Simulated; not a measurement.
# VH₂O (sextet): PBE, revPBE over a scan of the distance V1–O2, def2-SVP

Aim: run VH₂O (sextet) with these functionals over a scan of the distance V1–O2, and hold them against the top wave-function level at the same points.

Program: an electronic-structure code, Gaussian basis. Level of theory: def2-SVP, all electrons in the functionals. These are calculated values, not measurements.

Plan: PBE, revPBE, at 1.768 Å; 1.976 Å; 2.202 Å; 2.449 Å; 2.663 Å; 2.985 Å; 3.562 Å; 4.170 Å; 4.755 Å; 6.089 Å; 7.371 Å.

30 further runs of the same task are left out: 11 for a known fault of the program, 15 that didn't finish, 4 set aside as unsound or not needed.

### 1 What is computed

The geometry derives from a PBE0/def2-TZVP stationary point (not a proven minimum). One bond is set to the value named and the two fragments are kept rigid.

4 atoms, charge 0, spin multiplicity 6.

Atoms are counted from 1 here; the program's logs count them from 0.

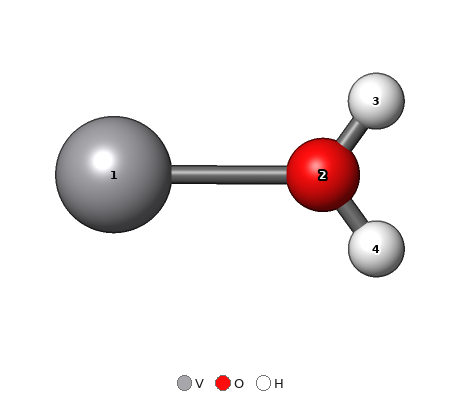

The structure; vanadium grey, oxygen red, hydrogen white; atoms are numbered from 1 in the order of the file.

Geometry (Å):

```tsv
atom	x (Å)	y (Å)	z (Å)
V1	0.0000	0.0000	0.5917
O2	0.0000	0.0000	-1.6102
H3	0.0000	0.7803	-2.1727
H4	0.0000	-0.7803	-2.1727
```

No dispersion term is added.

The geometry shown and the zero of energy belong to the point 2.202 Å. The yardstick, UCCSD(T), and other wave-function levels (R restricted, U unrestricted, valence and pair active spaces) come from earlier runs.

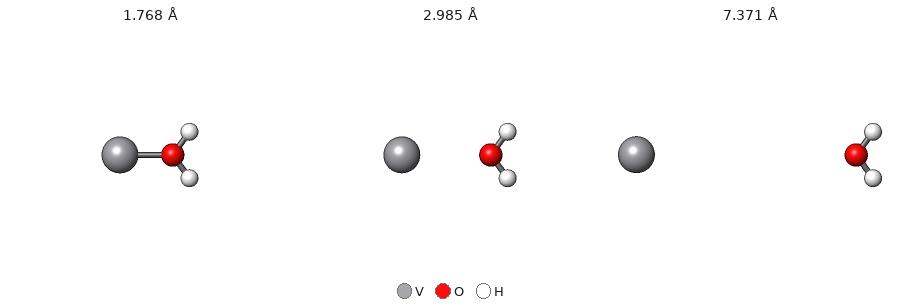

Three points of the scan; sticks are drawn by distance.

### 2 PBE, 1.768 Å

Contents of in.yaml:

```yaml
crystal:
  periodic: [false, false, false]
  atoms:
    - {symbol: V, position_ang: [0.000000, 0.000000, 0.478342]}
    - {symbol: O, position_ang: [0.000000, 0.000000, -1.289658]}
    - {symbol: H, position_ang: [0.000000, 0.780254, -1.852159]}
    - {symbol: H, position_ang: [0.000000, -0.780254, -1.852159]}
basis:
  gaussian: {orbitals: def2-SVP}
magnetization: {spin_polarized: true, initial_magnetization: 5}
hamiltonian: {xc: {name: PBE}}
output: {orbitals: {seedname: orbitals}}
```

Started as:

```bash
$ dft run in.yaml --threads 1 --pin off --events-out ev --progress --plain --max-ram 2393MiB
```

Output:

```text
Functional definition: PBE
  name "PBE"
  cite "Perdew, Burke & Ernzerhof, Phys. Rev. Lett. 77, 3865 (1996) doi:10.1103/PhysRevLett.77.3865"
  parent pbe
  parameter kappa = 0.804
  parameter beta = 0.06672455060314922
  exchange = pbe_x(kappa = kappa, mu = beta*pi^2/3)
  correlation = pbe_c(beta = beta)
641 factors; their error is unknown
mean field evaluation 1: about -27729.7346 eV, gradient 6.0e1 eV
mean field evaluation 2: about -27644.4336 eV, gradient 1.1e2 eV
mean field evaluation 4: about -27717.9420 eV, gradient 5.8e1 eV
mean field evaluation 8: about -27749.5914 eV, gradient 6.3e0 eV
mean field evaluation 16: about -27749.8851 eV, gradient 9.7e-3 eV
mean field evaluation 32: about -27748.3040 eV, gradient 9.8e0 eV
mean field evaluation 64: about -27749.8834 eV, gradient 3.8e-1 eV
mean field evaluation 96: about -27742.8030 eV, gradient 2.4e1 eV
mean field evaluation 128: about -27745.6106 eV, gradient 7.8e0 eV
mean field evaluation 160: about -27749.6446 eV, gradient 4.2e-1 eV
mean field -27749.88506720 eV, -1019.7894666720 hartree, gradient 3.1e-6 eV, S^2 8.751812; 12 other end points of the search recorded, 0 dependent functions left out
reference -27749.88512107 eV, -1019.7894686516 hartree; 19, 14 occupied and 36, 41 virtual orbitals, 641 factors
Total energy: -27749.88512107 eV, -1019.7894686516 hartree
```

Wall time 16 s (1 thread of Arm Neoverse V2, shared host).

From the report: ⟨S²⟩ of the determinant 8.752 (pure sextet: 8.75).

### 3 PBE, 1.976 Å

Contents of in.yaml:

```yaml
crystal:
  periodic: [false, false, false]
  atoms:
    - {symbol: V, position_ang: [0.000000, 0.000000, 0.532683]}
    - {symbol: O, position_ang: [0.000000, 0.000000, -1.443317]}
    - {symbol: H, position_ang: [0.000000, 0.780254, -2.005818]}
    - {symbol: H, position_ang: [0.000000, -0.780254, -2.005818]}
basis:
  gaussian: {orbitals: def2-SVP}
magnetization: {spin_polarized: true, initial_magnetization: 5}
hamiltonian: {xc: {name: PBE}}
output: {orbitals: {seedname: orbitals}}
```

The command is unchanged.

Output, shortened:

```text
Functional definition: PBE
  name "PBE"
  cite "Perdew, Burke & Ernzerhof, Phys. Rev. Lett. 77, 3865 (1996) doi:10.1103/PhysRevLett.77.3865"
  parent pbe
[...]
641 factors; their error is unknown
[...]
mean field -27750.56732950 eV, -1019.8145393490 hartree, gradient 1.2e-5 eV, S^2 8.751368; 8 other end points of the search recorded, 0 dependent functions left out
reference -27750.56738452 eV, -1019.8145413709 hartree; 19, 14 occupied and 36, 41 virtual orbitals, 641 factors
Total energy: -27750.56738452 eV, -1019.8145413709 hartree
```

Wall time 15 s (1 thread of Arm Neoverse V2, shared host).

From the report: ⟨S²⟩ of the determinant 8.751 (pure sextet: 8.75).

### 4 PBE, 2.202 Å

Contents of in.yaml:

```yaml
crystal:
  periodic: [false, false, false]
  atoms:
    - {symbol: V, position_ang: [0.000000, 0.000000, 0.591702]}
    - {symbol: O, position_ang: [0.000000, 0.000000, -1.610202]}
    - {symbol: H, position_ang: [0.000000, 0.780254, -2.172703]}
    - {symbol: H, position_ang: [0.000000, -0.780254, -2.172703]}
basis:
  gaussian: {orbitals: def2-SVP}
magnetization: {spin_polarized: true, initial_magnetization: 5}
hamiltonian: {xc: {name: PBE}}
output: {orbitals: {seedname: orbitals}}
```

Same command.

Output, shortened:

```text
Functional definition: PBE
  name "PBE"
  cite "Perdew, Burke & Ernzerhof, Phys. Rev. Lett. 77, 3865 (1996) doi:10.1103/PhysRevLett.77.3865"
  parent pbe
[...]
641 factors; their error is unknown
[...]
mean field -27750.67773783 eV, -1019.8185967801 hartree, gradient 2.9e-6 eV, S^2 8.751030; 8 other end points of the search recorded, 0 dependent functions left out
reference -27750.67779345 eV, -1019.8185988241 hartree; 19, 14 occupied and 36, 41 virtual orbitals, 641 factors
Total energy: -27750.67779345 eV, -1019.8185988241 hartree
```

Run time: 17 s. Hardware: 1 thread of Arm Neoverse V2, shared host.

From the report: ⟨S²⟩ of the determinant 8.751 (pure sextet: 8.75).

### 5 PBE, 2.449 Å

Contents of in.yaml:

```yaml
crystal:
  periodic: [false, false, false]
  atoms:
    - {symbol: V, position_ang: [0.000000, 0.000000, 0.656257]}
    - {symbol: O, position_ang: [0.000000, 0.000000, -1.792743]}
    - {symbol: H, position_ang: [0.000000, 0.780254, -2.355244]}
    - {symbol: H, position_ang: [0.000000, -0.780254, -2.355244]}
basis:
  gaussian: {orbitals: def2-SVP}
magnetization: {spin_polarized: true, initial_magnetization: 5}
hamiltonian: {xc: {name: PBE}}
output: {orbitals: {seedname: orbitals}}
```

Same command.

Output, shortened:

```text
Functional definition: PBE
  name "PBE"
  cite "Perdew, Burke & Ernzerhof, Phys. Rev. Lett. 77, 3865 (1996) doi:10.1103/PhysRevLett.77.3865"
  parent pbe
[...]
641 factors; their error is unknown
[...]
mean field -27750.56100105 eV, -1019.8143067826 hartree, gradient 5.0e-6 eV, S^2 8.750749; 7 other end points of the search recorded, 0 dependent functions left out
reference -27750.56105759 eV, -1019.8143088606 hartree; 19, 14 occupied and 36, 41 virtual orbitals, 641 factors
Total energy: -27750.56105759 eV, -1019.8143088606 hartree
```

It took 16 s on 1 thread of Arm Neoverse V2, shared host.

From the report: ⟨S²⟩ of the determinant 8.751 (pure sextet: 8.75).

From 2.202 Å: +2.7 kcal/mol.

### 6 PBE, 2.663 Å

Contents of in.yaml:

```yaml
crystal:
  periodic: [false, false, false]
  atoms:
    - {symbol: V, position_ang: [0.000000, 0.000000, 0.712165]}
    - {symbol: O, position_ang: [0.000000, 0.000000, -1.950835]}
    - {symbol: H, position_ang: [0.000000, 0.780254, -2.513336]}
    - {symbol: H, position_ang: [0.000000, -0.780254, -2.513336]}
basis:
  gaussian: {orbitals: def2-SVP}
magnetization: {spin_polarized: true, initial_magnetization: 5}
hamiltonian: {xc: {name: PBE}}
output: {orbitals: {seedname: orbitals}}
```

Same command.

Output, shortened:

```text
Functional definition: PBE
  name "PBE"
  cite "Perdew, Burke & Ernzerhof, Phys. Rev. Lett. 77, 3865 (1996) doi:10.1103/PhysRevLett.77.3865"
  parent pbe
[...]
641 factors; their error is unknown
[...]
mean field -27750.42489964 eV, -1019.8093051481 hartree, gradient 5.4e-6 eV, S^2 8.750577; 7 other end points of the search recorded, 0 dependent functions left out
reference -27750.42495648 eV, -1019.8093072370 hartree; 19, 14 occupied and 36, 41 virtual orbitals, 641 factors
Total energy: -27750.42495648 eV, -1019.8093072370 hartree
```

Wall time 16 s (1 thread of Arm Neoverse V2, shared host).

From the report: ⟨S²⟩ of the determinant 8.751 (pure sextet: 8.75).

From 2.202 Å: +5.8 kcal/mol.

### 7 PBE, 2.985 Å

Contents of in.yaml:

```yaml
crystal:
  periodic: [false, false, false]
  atoms:
    - {symbol: V, position_ang: [0.000000, 0.000000, 2.520000]}
    - {symbol: O, position_ang: [0.000000, 0.000000, -0.464999]}
    - {symbol: H, position_ang: [0.000000, 0.780254, -1.027500]}
    - {symbol: H, position_ang: [0.000000, -0.780254, -1.027500]}
basis:
  gaussian: {orbitals: def2-SVP}
magnetization: {spin_polarized: true, initial_magnetization: 5}
hamiltonian: {xc: {name: PBE}}
output: {orbitals: {seedname: orbitals}}
```

Same command.

Output, shortened:

```text
Functional definition: PBE
  name "PBE"
  cite "Perdew, Burke & Ernzerhof, Phys. Rev. Lett. 77, 3865 (1996) doi:10.1103/PhysRevLett.77.3865"
  parent pbe
[...]
641 factors; their error is unknown
[...]
mean field -27750.25411312 eV, -1019.8030288593 hartree, gradient 8.2e-6 eV, S^2 8.750419; 10 other end points of the search recorded, 0 dependent functions left out
reference -27750.25416888 eV, -1019.8030309084 hartree; 19, 14 occupied and 36, 41 virtual orbitals, 641 factors
Total energy: -27750.25416888 eV, -1019.8030309084 hartree
```

Wall time 20 s (1 thread of Arm Neoverse V2, shared host).

From the report: ⟨S²⟩ of the determinant 8.750 (pure sextet: 8.75).

From 2.202 Å: +9.8 kcal/mol.

### 8 PBE, 3.562 Å

Contents of in.yaml:

```yaml
crystal:
  periodic: [false, false, false]
  atoms:
    - {symbol: V, position_ang: [0.000000, 0.000000, 2.952750]}
    - {symbol: O, position_ang: [0.000000, 0.000000, -0.609249]}
    - {symbol: H, position_ang: [0.000000, 0.780254, -1.171750]}
    - {symbol: H, position_ang: [0.000000, -0.780254, -1.171750]}
basis:
  gaussian: {orbitals: def2-SVP}
magnetization: {spin_polarized: true, initial_magnetization: 5}
hamiltonian: {xc: {name: PBE}}
output: {orbitals: {seedname: orbitals}}
```

The command is unchanged.

Output, shortened:

```text
Functional definition: PBE
  name "PBE"
  cite "Perdew, Burke & Ernzerhof, Phys. Rev. Lett. 77, 3865 (1996) doi:10.1103/PhysRevLett.77.3865"
  parent pbe
[...]
641 factors; their error is unknown
[...]
mean field -27750.07407042 eV, -1019.7964124120 hartree, gradient 4.5e-6 eV, S^2 8.750306; 10 other end points of the search recorded, 0 dependent functions left out
reference -27750.07412546 eV, -1019.7964144349 hartree; 19, 14 occupied and 36, 41 virtual orbitals, 641 factors
Total energy: -27750.07412546 eV, -1019.7964144349 hartree
```

It took 34 s on 1 thread of Arm Neoverse V2, shared host.

From the report: ⟨S²⟩ of the determinant 8.750 (pure sextet: 8.75).

From 2.202 Å: +13.9 kcal/mol.

### 9 PBE, 4.170 Å

Contents of in.yaml:

```yaml
crystal:
  periodic: [false, false, false]
  atoms:
    - {symbol: V, position_ang: [0.000000, 0.000000, 3.408750]}
    - {symbol: O, position_ang: [0.000000, 0.000000, -0.761250]}
    - {symbol: H, position_ang: [0.000000, 0.780254, -1.323750]}
    - {symbol: H, position_ang: [0.000000, -0.780254, -1.323750]}
basis:
  gaussian: {orbitals: def2-SVP}
magnetization: {spin_polarized: true, initial_magnetization: 5}
hamiltonian: {xc: {name: PBE}}
output: {orbitals: {seedname: orbitals}}
```

The command is unchanged.

Output, shortened:

```text
Functional definition: PBE
  name "PBE"
  cite "Perdew, Burke & Ernzerhof, Phys. Rev. Lett. 77, 3865 (1996) doi:10.1103/PhysRevLett.77.3865"
  parent pbe
[...]
641 factors; their error is unknown
[...]
mean field -27749.99620714 eV, -1019.7935509895 hartree, gradient 5.2e-6 eV, S^2 8.750265; 10 other end points of the search recorded, 0 dependent functions left out
reference -27749.99626130 eV, -1019.7935529796 hartree; 19, 14 occupied and 36, 41 virtual orbitals, 641 factors
Total energy: -27749.99626130 eV, -1019.7935529796 hartree
```

It took 29 s on 1 thread of Arm Neoverse V2, shared host.

From the report: ⟨S²⟩ of the determinant 8.750 (pure sextet: 8.75).

From 2.202 Å: +15.7 kcal/mol.

### 10 PBE, 4.755 Å

Contents of in.yaml:

```yaml
crystal:
  periodic: [false, false, false]
  atoms:
    - {symbol: V, position_ang: [0.000000, 0.000000, 3.847501]}
    - {symbol: O, position_ang: [0.000000, 0.000000, -0.907499]}
    - {symbol: H, position_ang: [0.000000, 0.780254, -1.470000]}
    - {symbol: H, position_ang: [0.000000, -0.780254, -1.470000]}
basis:
  gaussian: {orbitals: def2-SVP}
magnetization: {spin_polarized: true, initial_magnetization: 5}
hamiltonian: {xc: {name: PBE}}
output: {orbitals: {seedname: orbitals}}
```

The command is unchanged.

Output, shortened:

```text
Functional definition: PBE
  name "PBE"
  cite "Perdew, Burke & Ernzerhof, Phys. Rev. Lett. 77, 3865 (1996) doi:10.1103/PhysRevLett.77.3865"
  parent pbe
[...]
641 factors; their error is unknown
[...]
mean field -27749.97007488 eV, -1019.7925906465 hartree, gradient 1.6e-6 eV, S^2 8.750250; 16 other end points of the search recorded, 0 dependent functions left out
reference -27749.97012816 eV, -1019.7925926045 hartree; 19, 14 occupied and 36, 41 virtual orbitals, 641 factors
Total energy: -27749.97012816 eV, -1019.7925926045 hartree
```

Run time: 38 s. Hardware: 1 thread of Arm Neoverse V2, shared host.

From the report: ⟨S²⟩ of the determinant 8.750 (pure sextet: 8.75).

From 2.202 Å: +16.3 kcal/mol.

### 11 PBE, 6.089 Å

Contents of in.yaml:

```yaml
crystal:
  periodic: [false, false, false]
  atoms:
    - {symbol: V, position_ang: [0.000000, 0.000000, 4.848000]}
    - {symbol: O, position_ang: [0.000000, 0.000000, -1.241000]}
    - {symbol: H, position_ang: [0.000000, 0.780254, -1.803501]}
    - {symbol: H, position_ang: [0.000000, -0.780254, -1.803501]}
basis:
  gaussian: {orbitals: def2-SVP}
magnetization: {spin_polarized: true, initial_magnetization: 5}
hamiltonian: {xc: {name: PBE}}
output: {orbitals: {seedname: orbitals}}
```

The command is unchanged.

Output, shortened:

```text
Functional definition: PBE
  name "PBE"
  cite "Perdew, Burke & Ernzerhof, Phys. Rev. Lett. 77, 3865 (1996) doi:10.1103/PhysRevLett.77.3865"
  parent pbe
[...]
641 factors; their error is unknown
[...]
mean field -27749.94909916 eV, -1019.7918198029 hartree, gradient 2.4e-6 eV, S^2 8.750242; 9 other end points of the search recorded, 0 dependent functions left out
reference -27749.94915445 eV, -1019.7918218349 hartree; 19, 14 occupied and 36, 41 virtual orbitals, 641 factors
Total energy: -27749.94915445 eV, -1019.7918218349 hartree
```

It took 29 s on 1 thread of Arm Neoverse V2, shared host.

From the report: ⟨S²⟩ of the determinant 8.750 (pure sextet: 8.75).

From 2.202 Å: +16.8 kcal/mol.

### 12 PBE, 7.371 Å

Contents of in.yaml:

```yaml
crystal:
  periodic: [false, false, false]
  atoms:
    - {symbol: V, position_ang: [0.000000, 0.000000, 5.809500]}
    - {symbol: O, position_ang: [0.000000, 0.000000, -1.561500]}
    - {symbol: H, position_ang: [0.000000, 0.780254, -2.124000]}
    - {symbol: H, position_ang: [0.000000, -0.780254, -2.124000]}
basis:
  gaussian: {orbitals: def2-SVP}
magnetization: {spin_polarized: true, initial_magnetization: 5}
hamiltonian: {xc: {name: PBE}}
output: {orbitals: {seedname: orbitals}}
```

Launched as before.

Output, shortened:

```text
Functional definition: PBE
  name "PBE"
  cite "Perdew, Burke & Ernzerhof, Phys. Rev. Lett. 77, 3865 (1996) doi:10.1103/PhysRevLett.77.3865"
  parent pbe
[...]
641 factors; their error is unknown
[...]
mean field -27749.94399688 eV, -1019.7916322976 hartree, gradient 4.3e-7 eV, S^2 8.750239; 13 other end points of the search recorded, 0 dependent functions left out
reference -27749.94405429 eV, -1019.7916344075 hartree; 19, 14 occupied and 36, 41 virtual orbitals, 641 factors
Total energy: -27749.94405429 eV, -1019.7916344075 hartree
```

It took 34 s on 1 thread of Arm Neoverse V2, shared host.

From the report: ⟨S²⟩ of the determinant 8.750 (pure sextet: 8.75).

From 2.202 Å: +16.9 kcal/mol.

### 13 revPBE, 1.768 Å

Contents of in.yaml:

```yaml
crystal:
  periodic: [false, false, false]
  atoms:
    - {symbol: V, position_ang: [0.000000, 0.000000, 0.478342]}
    - {symbol: O, position_ang: [0.000000, 0.000000, -1.289658]}
    - {symbol: H, position_ang: [0.000000, 0.780254, -1.852159]}
    - {symbol: H, position_ang: [0.000000, -0.780254, -1.852159]}
basis:
  gaussian: {orbitals: def2-SVP}
magnetization: {spin_polarized: true, initial_magnetization: 5}
hamiltonian: {xc: {name: revPBE}}
```

Launched as before.

Output, shortened:

```text
Functional definition: revPBE
  name "revPBE"
  cite "Zhang & Yang, Phys. Rev. Lett. 80, 890 (1998) doi:10.1103/PhysRevLett.80.890"
  cite "Perdew, Burke & Ernzerhof, Phys. Rev. Lett. 77, 3865 (1996) doi:10.1103/PhysRevLett.77.3865"
[...]
641 factors; their error is unknown
[...]
mean field -27754.93233451 eV, -1019.9749503245 hartree, gradient 2.6e-6 eV, S^2 8.751821; 13 other end points of the search recorded, 0 dependent functions left out
reference -27754.93240145 eV, -1019.9749527843 hartree; 19, 14 occupied and 36, 41 virtual orbitals, 641 factors
Total energy: -27754.93240145 eV, -1019.9749527843 hartree
```

Run time: 18 s. Hardware: 1 thread of Arm Neoverse V2, shared host.

From the report: ⟨S²⟩ of the determinant 8.752 (pure sextet: 8.75).

### 14 revPBE, 1.976 Å

Contents of in.yaml:

```yaml
crystal:
  periodic: [false, false, false]
  atoms:
    - {symbol: V, position_ang: [0.000000, 0.000000, 0.532683]}
    - {symbol: O, position_ang: [0.000000, 0.000000, -1.443317]}
    - {symbol: H, position_ang: [0.000000, 0.780254, -2.005818]}
    - {symbol: H, position_ang: [0.000000, -0.780254, -2.005818]}
basis:
  gaussian: {orbitals: def2-SVP}
magnetization: {spin_polarized: true, initial_magnetization: 5}
hamiltonian: {xc: {name: revPBE}}
```

Launched as before.

Output, shortened:

```text
Functional definition: revPBE
  name "revPBE"
  cite "Zhang & Yang, Phys. Rev. Lett. 80, 890 (1998) doi:10.1103/PhysRevLett.80.890"
  cite "Perdew, Burke & Ernzerhof, Phys. Rev. Lett. 77, 3865 (1996) doi:10.1103/PhysRevLett.77.3865"
[...]
641 factors; their error is unknown
[...]
mean field -27755.66751738 eV, -1020.0019677965 hartree, gradient 6.8e-6 eV, S^2 8.751377; 12 other end points of the search recorded, 0 dependent functions left out
reference -27755.66758581 eV, -1020.0019703113 hartree; 19, 14 occupied and 36, 41 virtual orbitals, 641 factors
Total energy: -27755.66758581 eV, -1020.0019703113 hartree
```

It took 15 s on 1 thread of Arm Neoverse V2, shared host.

From the report: ⟨S²⟩ of the determinant 8.751 (pure sextet: 8.75).

### 15 revPBE, 2.202 Å

Contents of in.yaml:

```yaml
crystal:
  periodic: [false, false, false]
  atoms:
    - {symbol: V, position_ang: [0.000000, 0.000000, 0.591702]}
    - {symbol: O, position_ang: [0.000000, 0.000000, -1.610202]}
    - {symbol: H, position_ang: [0.000000, 0.780254, -2.172703]}
    - {symbol: H, position_ang: [0.000000, -0.780254, -2.172703]}
basis:
  gaussian: {orbitals: def2-SVP}
magnetization: {spin_polarized: true, initial_magnetization: 5}
hamiltonian: {xc: {name: revPBE}}
```

Launched as before.

Output, shortened:

```text
Functional definition: revPBE
  name "revPBE"
  cite "Zhang & Yang, Phys. Rev. Lett. 80, 890 (1998) doi:10.1103/PhysRevLett.80.890"
  cite "Perdew, Burke & Ernzerhof, Phys. Rev. Lett. 77, 3865 (1996) doi:10.1103/PhysRevLett.77.3865"
[...]
641 factors; their error is unknown
[...]
mean field -27755.82536662 eV, -1020.0077686492 hartree, gradient 5.2e-6 eV, S^2 8.751040; 8 other end points of the search recorded, 0 dependent functions left out
reference -27755.82543586 eV, -1020.0077711938 hartree; 19, 14 occupied and 36, 41 virtual orbitals, 641 factors
Total energy: -27755.82543586 eV, -1020.0077711938 hartree
```

Wall time 16 s (1 thread of Arm Neoverse V2, shared host).

From the report: ⟨S²⟩ of the determinant 8.751 (pure sextet: 8.75).

### 16 revPBE, 2.449 Å

Contents of in.yaml:

```yaml
crystal:
  periodic: [false, false, false]
  atoms:
    - {symbol: V, position_ang: [0.000000, 0.000000, 0.656257]}
    - {symbol: O, position_ang: [0.000000, 0.000000, -1.792743]}
    - {symbol: H, position_ang: [0.000000, 0.780254, -2.355244]}
    - {symbol: H, position_ang: [0.000000, -0.780254, -2.355244]}
basis:
  gaussian: {orbitals: def2-SVP}
magnetization: {spin_polarized: true, initial_magnetization: 5}
hamiltonian: {xc: {name: revPBE}}
```

The command is unchanged.

Output, shortened:

```text
Functional definition: revPBE
  name "revPBE"
  cite "Zhang & Yang, Phys. Rev. Lett. 80, 890 (1998) doi:10.1103/PhysRevLett.80.890"
  cite "Perdew, Burke & Ernzerhof, Phys. Rev. Lett. 77, 3865 (1996) doi:10.1103/PhysRevLett.77.3865"
[...]
641 factors; their error is unknown
[...]
mean field -27755.74893708 eV, -1020.0049599155 hartree, gradient 6.0e-6 eV, S^2 8.750751; 6 other end points of the search recorded, 0 dependent functions left out
reference -27755.74900745 eV, -1020.0049625015 hartree; 19, 14 occupied and 36, 41 virtual orbitals, 641 factors
Total energy: -27755.74900745 eV, -1020.0049625015 hartree
```

Run time: 15 s. Hardware: 1 thread of Arm Neoverse V2, shared host.

From the report: ⟨S²⟩ of the determinant 8.751 (pure sextet: 8.75).

From 2.202 Å: +1.8 kcal/mol.

### 17 revPBE, 2.663 Å

Contents of in.yaml:

```yaml
crystal:
  periodic: [false, false, false]
  atoms:
    - {symbol: V, position_ang: [0.000000, 0.000000, 0.712165]}
    - {symbol: O, position_ang: [0.000000, 0.000000, -1.950835]}
    - {symbol: H, position_ang: [0.000000, 0.780254, -2.513336]}
    - {symbol: H, position_ang: [0.000000, -0.780254, -2.513336]}
basis:
  gaussian: {orbitals: def2-SVP}
magnetization: {spin_polarized: true, initial_magnetization: 5}
hamiltonian: {xc: {name: revPBE}}
```

The command is unchanged.

Output, shortened:

```text
Functional definition: revPBE
  name "revPBE"
  cite "Zhang & Yang, Phys. Rev. Lett. 80, 890 (1998) doi:10.1103/PhysRevLett.80.890"
  cite "Perdew, Burke & Ernzerhof, Phys. Rev. Lett. 77, 3865 (1996) doi:10.1103/PhysRevLett.77.3865"
[...]
641 factors; their error is unknown
[...]
mean field -27755.63901307 eV, -1020.0009202824 hartree, gradient 2.0e-6 eV, S^2 8.750571; 7 other end points of the search recorded, 0 dependent functions left out
reference -27755.63908378 eV, -1020.0009228810 hartree; 19, 14 occupied and 36, 41 virtual orbitals, 641 factors
Total energy: -27755.63908378 eV, -1020.0009228810 hartree
```

It took 21 s on 1 thread of Arm Neoverse V2, shared host.

From the report: ⟨S²⟩ of the determinant 8.751 (pure sextet: 8.75).

From 2.202 Å: +4.3 kcal/mol.

(Continued in part 2 of 2.)
